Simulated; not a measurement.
# S_i (6-fold void) in PdSO4 (C2/c), charge +4, part 2 of 2

How does the lattice of PdSO4 (C2/c) respond to S_i (6-fold void) at charge +4, and which states lie at the filling edge? The model is a cell of 48 host atoms with 1 S put in.

Plane-wave PAW DFT, PBEsol; relaxation and single points of a defect supercell at fixed charge in a uniform background.

So far: Set-up; Geometry, PBEsol.

### 2. Geometry, PBEsol (continued)

Level of this step: plane-wave PAW DFT, PBEsol; relaxation of all atoms of a defect supercell at fixed charge in a uniform background.

Relaxation path:

```csv
step,energy less that of the first step (eV),largest force component (eV/Å)
1,0.0000,6.9381
2,-2.9776,4.7746
3,-4.5734,1.3858
4,-4.8140,0.7544
5,-4.9102,0.3364
6,-4.9566,0.2897
7,-4.9519,0.1560
8,-4.9860,0.2017
9,-4.8836,0.7436
10,-4.9985,0.0391
11,-4.9995,0.0173
```

Relaxation steps 7, 9 were tried and not accepted.

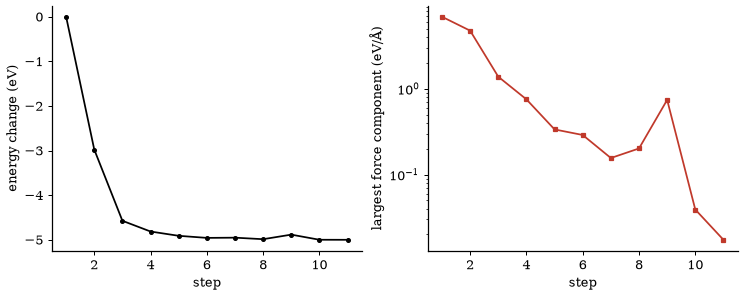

Energy and largest force along the relaxation.

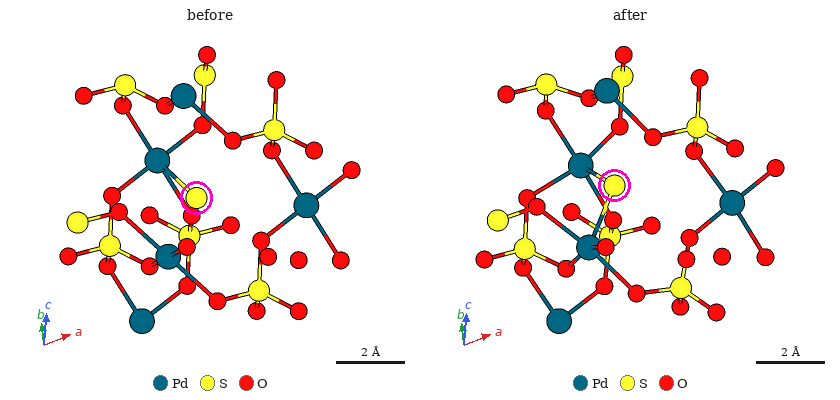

Before and after: the atoms that start within 5 Å of the centre. S49, which moves most, is ringed if it is among them. Bonds to atoms that aren't drawn are left out.

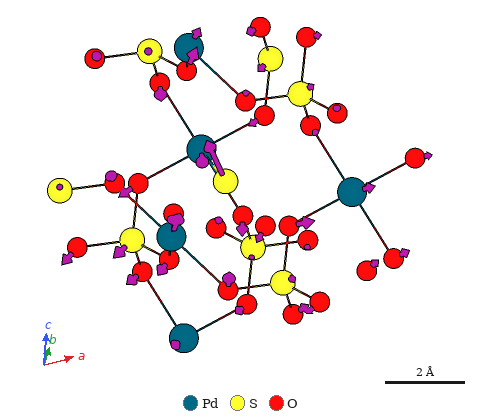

Displacements in the relaxation from the typed sites near the centre, exaggerated, the mean shift taken out; the longest in the cell stands for 0.59 Å. Bonds to atoms that aren't drawn are left out.

The atoms that moved most (Å, from the sites as typed, ahead of the random displacement, the mean shift of all atoms taken out):

| atom | dx | dy | dz | length |
| --- | --- | --- | --- | --- |
| S49 | 0.268 | 0.284 | -0.442 | 0.589 |
| Pd2 | 0.216 | 0.050 | 0.242 | 0.328 |
| Pd6 | -0.226 | 0.049 | -0.223 | 0.321 |
| O34 | 0.197 | 0.009 | 0.172 | 0.262 |
| O40 | -0.208 | 0.006 | -0.155 | 0.259 |
| O26 | -0.098 | 0.215 | 0.050 | 0.241 |
| O31 | 0.089 | 0.214 | -0.031 | 0.234 |
| S16 | -0.006 | -0.232 | 0.010 | 0.232 |

The largest force component ends at 0.0173 eV/Å, within the tolerance of 0.02 eV/Å. The energy fell by 5.00 eV, counted from the randomly displaced start.

Neighbours of S49 at the end:

| atom | distance (Å) |
| --- | --- |
| Pd6 | 2.352 |
| Pd2 | 2.353 |
| O33 | 2.590 |
| O38 | 2.593 |
| O26 | 2.734 |
| O31 | 2.734 |
| O28 | 2.909 |
| O32 | 2.909 |
| O46 | 2.941 |
| O44 | 2.942 |

### 3. Single point

Defect states can disperse in a cell of this size, so the energy is taken again at a 2×2×2 shifted mesh, on the relaxed structure. This run also reports how far each state near the gap is spread.

The sampling is now a 2×2×2 shifted mesh.

Input file qp4.point/input.yaml:

```yaml
crystal:
  checkpoint: "../qp4.relax.run"
  host: checkpoint
total_charge: 4
basis:
  ecutwfc: 420
  xc_grid: 2
hamiltonian:
  xc: pbesol
kpoints:
  mp_grid: { grid: [2, 2, 2], shift: [0.5, 0.5, 0.5] }
scf:
  occupations: { method: fermi_dirac, width: 0.01 }
  max_iter: 100
output:
  forces: true
  eigenvalues: true
  charged_corrections:
    epsilon: [[4.13, 0.0, -0.51], [0.0, 4.21, 0.0], [-0.51, 0.0, 4.55]]
    static_epsilon: [[5.72, 0.0, -0.65], [0.0, 5.72, 0.0], [-0.65, 0.0, 6.31]]
    defect_position: [0.114707, 0.695658, 0.778911]
  eigenstates: { localisation: true }
  populations: true
checkpoint:
  read: "../qp4.relax.run"
  write: "../qp4.point.run"
  compress: false
  write_wavefunctions: false
  write_every: 100000
```

On the command line:

```bash
> dft run input.yaml --threads 4 --pin off --max-ram 6594MiB --backend cpu --events-out ev --progress --plain --runs-dir out
```

Numbers of over 12 decimals in the logs are rounded to 6 here.

Output:

```text
[...]
crystal.checkpoint: the structure is that of <dir>, a `relax` run, at its step 11: its result, under pbesol at a charge of 4 e; 49 atoms read, 0 with a starting moment; crystal.structure_sha256 for this input is
[...]
Crystal: 49 atoms, lattice volume = 694.585 Å³
Basis set: ecut = 420 eV, 13597 PW (Γ), exchange–correlation on 144×128×144 points (8 copies of the dense FFT grid, shifted against one another)
Bands: 242, of which v1, the nominal top of the filled ones, is band 193 counted from 1 (192 counted from 0)
Symmetry: 1 space group operations
[...]
k-points: 4 of 8 (time reversal used)
[...]
Stability of the state it starts from, as read at its close in the unpolarized treatment: not read negative (Ritz values of 1 − χ₀K, real part plus size of imaginary part, from 1.0 to 1.1, by its mixing steps under no symmetry)
[...]
iter 1 solved again at ethr=9.73e-5 eV; its pass at ethr=3.10e-3 eV (dr2=3.76e-1 eV) is discarded
[...]
SCF iter  16: F=-81149.662709 eV  HF=-81149.662709 eV  |F-HF|=3.92e-8  |Δ(HF+E_count)|=   2.42e-9  Δρ=2.18e-6  dr2=4.70e-8  ethr=2.59e-11  ⟨swp⟩=4.0  Hψ=2761  notcnv=0
SCF 1 converged in 16 iterations: F = -81149.662709 eV  dr2 = 4.70e-8
[...]
SCF converged after 16 iterations
Free energy (F): -81149.662709 eV
[...]
Internal energy: -81149.654079 eV  (E = F + TS)
E sigma→0 (E₀):  -81149.658394 eV
Entropy (-TS):   -0.008630 eV (-0.176 meV/atom)
Fermi energy:    4.807816 eV
[...]
--- Forces (eV/Å), atoms counted from 1 ---
  atom   1  Pd     0.01482463    -0.02295228    -0.02357154
  atom   2  Pd    -0.00233808     0.06579327    -0.11691464
  [... 3 atoms left out ...]
  atom   6  Pd    -0.00670796     0.06864512     0.09854818
  [... 19 atoms left out ...]
  atom  26  O      0.00631405    -0.05789311    -0.06739678
  [... 1 atom left out ...]
  atom  28  O      0.05433791     0.00155980     0.04022196
  [... 2 atoms left out ...]
  atom  31  O     -0.01010852    -0.06114271     0.07054364
  atom  32  O     -0.06590390     0.01172301    -0.04623316
  atom  33  O     -0.08959442     0.10384518     0.10914730
  [... 4 atoms left out ...]
  atom  38  O      0.09237792     0.09508434    -0.10197494
  [... 7 atoms left out ...]
  atom  46  O      0.05054127     0.05655614    -0.10686358
  [... 2 atoms left out ...]
  atom  49  S      0.00600983    -0.02574648     0.00800142
  max |Σ_I F_I| component: 6.44e-5 eV/Å
[...]
F Makov-Payne    = n/a  (the rows are of the electrons' constant alone; dft place-levels tells what screens the charge)
[...]
--- Band table (eV) ---
[...]
[... further k-points left out ...]
--- Löwdin populations: 49 sites ---
  site symbol       q [e]
     0     Pd     16.5433
     1     Pd     16.3979
  [... 3 atoms left out ...]
     5     Pd     16.3985
  [... 19 atoms left out ...]
    25      O      6.6895
  [... 1 atom left out ...]
    27      O      6.6674
  [... 2 atoms left out ...]
    30      O      6.6898
    31      O      6.6672
    32      O      6.6671
  [... 4 atoms left out ...]
    37      O      6.6669
  [... 7 atoms left out ...]
    45      O      6.7015
  [... 2 atoms left out ...]
    48      S      5.7688
  spilling = 0.015348 (of n_electrons = 386.000000)
```

The job ended after 18 s (4 threads of AMD EPYC 9R45, shared host; peak memory 3.2 GiB; 68 s of CPU time).

Reading the cycles: dr2 is the Hartree energy of the density residual (eV), the measure of convergence; HF is the Harris–Foulkes estimate of the energy, which meets the free energy F at convergence.

Under PBEsol at a 2×2×2 shifted mesh the largest force component on this structure is 0.28 eV/Å, so it isn't at rest in these settings.

States next to the filling edge at the first k-point, on the run's own zero (eigenstates.tsv). The participation number counts the atoms that a state is spread over, of 49; bands count from 0.

| spin | band | energy (eV) | occupation | participation | largest share on | share |
| --- | --- | --- | --- | --- | --- | --- |
| both | 187 | 4.502 | 2.00 | 11.2 | Pd7 | 0.18 |
| both | 188 | 4.521 | 2.00 | 8.7 | Pd1 | 0.25 |
| both | 189 | 4.570 | 2.00 | 15.1 | Pd4 | 0.13 |
| both | 190 | 4.608 | 2.00 | 13.7 | Pd4 | 0.15 |
| both | 191 | 4.731 | 2.00 | 9.0 | Pd7 | 0.20 |
| both | 192 | 4.799 | 1.41 | 9.5 | Pd3 | 0.21 |
| both | 193 | 4.888 | 0.00 | 13.9 | S49 | 0.18 |
| both | 194 | 5.046 | 0.00 | 6.0 | S49 | 0.36 |
| both | 195 | 5.216 | 0.00 | 6.7 | S49 | 0.24 |
| both | 196 | 5.566 | 0.00 | 6.7 | Pd6 | 0.35 |
| both | 197 | 5.614 | 0.00 | 6.7 | Pd2 | 0.35 |

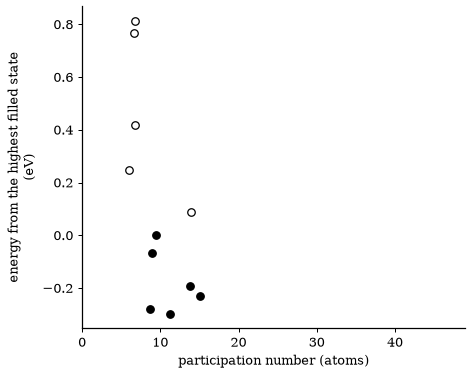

States next to the filling edge at the first k-point: energy against spread. Filled marks are occupied, open marks empty.

Valence electrons by atom (Löwdin), nearest atoms first, with the excess over far atoms of the same element, which can also hold differences between inequivalent host sites (the log counts sites from 0):

```
atom  distance from the centre (Å)  electrons  excess
 S49                          0.60      5.769   2.253
 Pd6                          2.12     16.398  -0.151
 O46                          2.37      6.702   0.007
 Pd2                          2.45     16.398  -0.151
 O26                          2.58      6.689  -0.005
 O32                          2.62      6.667  -0.027
 O38                          2.67      6.667  -0.027
 O28                          2.79      6.667  -0.027
```

### 4. Results

```
charge                                                                 : +4
total moment                                                           : none, the run has no spin polarisation
energy gained in the first finished relaxation of this state as set up : 5.00 eV, from the start as set up
largest displacement from the places given at the start                : 0.59 Å
neighbours of S49                                                      : Pd 2.35, Pd 2.35, O 2.59, O 2.59, O 2.73, O 2.73 Å
states at the filling edge                                             : filled in part
```

What this shows: At charge +4 the cell relaxes by 5.00 eV from its start (a figure that depends in part on that start) in its first finished relaxation; after the last one (PBEsol) atoms stand up to 0.59 Å from the places given at the start. The energy fell by 4.999 eV from the randomly displaced start; against the sites as typed, S49 ends farthest off, by 0.59 Å, once the mean shift is taken out. S49 ends 0.60 Å from where it was put, so the defect's name tells the start alone. Atoms in the farther half of the cell moved by 0.12 Å (median): the host may distort by itself, the coarse k-points may move its atoms, or the cell is too small for the defect's strain, so these moves and energies may not be those of an isolated defect. Under PBEsol at a 2×2×2 shifted mesh, some levels at the filling edge are filled in part, under a smearing of 0.01 eV. Filled and empty levels lie under 1 eV apart, and no spin-polarised run was made, so a triplet could lie lower. Limits: PBEsol makes the gap too small and tends to spread out bound carriers; spin–orbit coupling, which can matter with heavy atoms, is left out; force components of up to 0.28 eV/Å remain in a run at the final settings.

[Logs are printed without paths, hosts, clocks, repeated set-up lines and the standing remarks that a program may print on its own settings, such as how far it seeks lower states.]

[Hosts, paths, dates, database ids (printed as entryN), source tags and the programs' standing remarks are cut or masked in the printed files.]

[A defect's name tells the site on which it was built; relaxed atoms can leave that site.]

[For some hosts the program warned that the k-mesh of the response run may be too coarse for force constants and the static dielectric constant; such warnings are not shown here.]
